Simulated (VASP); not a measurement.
# HfN: density of states

HfN, cubic, space group Fm3̄m (No. 225), a = 4.491 Å. Computed with PBEsol in VASP (15 × 15 × 15 k-points). The cell was relaxed with PBEsol. Zero is the Fermi level.

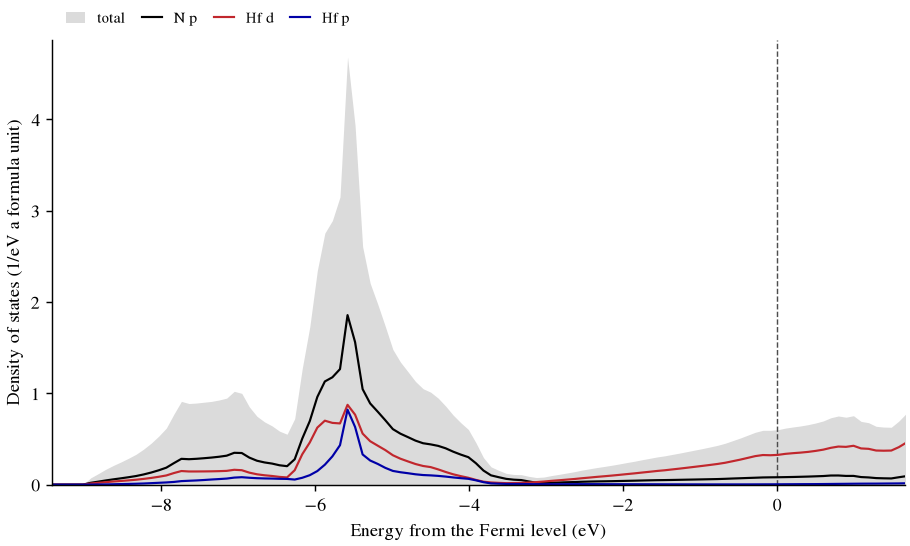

The density of states at the Fermi level is 0.60 per eV and formula unit; within 0.3 eV of it the states are mostly Hf d (about 55 %), then N p (15 %). The filled states reach without a break from zero down to about −8.9 eV and hold 7 electrons a formula unit; taken together they are a mix of N p (35 %) and Hf d (25 %). The uppermost eV alone is mostly Hf d (about 55 %), then N p (15 %). The run's other 8 electrons a formula unit lie deeper. The curves by orbital and the shares of the total count only what lies inside spheres round the atoms; the rest lies between them. Spin–orbit coupling is left out; with Hf in the crystal it would split and shift some of these bands.

The run (VASP, SCF and DOS, PBEsol, HfN, 2 atoms, k-mesh 15×15×15, cutoff 520 eV) took 14 s on 2 MPI ranks of Intel Xeon Platinum 8259CL at 2.50GHz (Skylake/Cascade Lake), shared host.
